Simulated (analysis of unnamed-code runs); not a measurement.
# Aligning the potential for Mg_Al in AlN, charge −1

Mg on an Al site in AlN (P6₃mc), in a supercell of 72 atoms by PBEsol in SIESTA. The plot shows how the electrostatic potential at each atom differs from that in the perfect host once the defect carries the charge −1, beside the potential of a point charge in the host's dielectric, repeated with the cell.

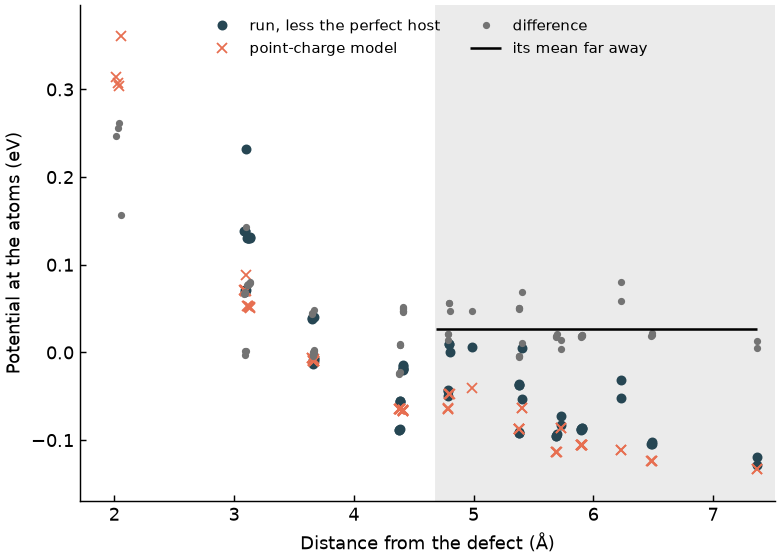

Near the defect the model needn't fit, since the charge is spread out and the atoms there have moved; far away the two should differ by a constant alone. The shaded range begins at 4.7 Å, the radius of the largest sphere that fits into the cell around the defect. Over the 33 atoms there the difference averages 0.027 eV, with a spread of 0.022 eV. The correction to the formation energy is the model's energy plus the charge times that shift: 0.266 + (−1) × (0.027) = 0.239 eV. The marks of four atoms near the defect lie partly outside the plot.

Values given without a source come from calculations.

Measured cost of this study's runs, whether or not they are used above, all on 1 thread of Arm Neoverse V1, shared host:

| program | run | level | formula | atoms | charge | k-mesh | cutoff | basis | runs | wall time |
| --- | --- | --- | --- | --- | --- | --- | --- | --- | --- | --- |
| Quantum ESPRESSO's pw.x | SCF | PBEsol | AlN | 4 | 0 | 12×12×6 | 1142.9 eV | – | 1 | 2.3 min |
| Quantum ESPRESSO's pw.x and pp.x | SCF and post-processing | PBEsol | MgAl35N36 | 72 | -1 | – | 1142.9 eV | – | 1 | 12 min |
| Quantum ESPRESSO's pw.x and pp.x | SCF and post-processing | PBEsol | AlN | 72 | 0 | – | 1142.9 eV | – | 1 | 13 min |
| Quantum ESPRESSO's pw.x and pp.x | SCF and post-processing | PBEsol, spin-polarised | MgAl35N36 | 72 | 0 | – | 1142.9 eV | – | 1 | 35 min |
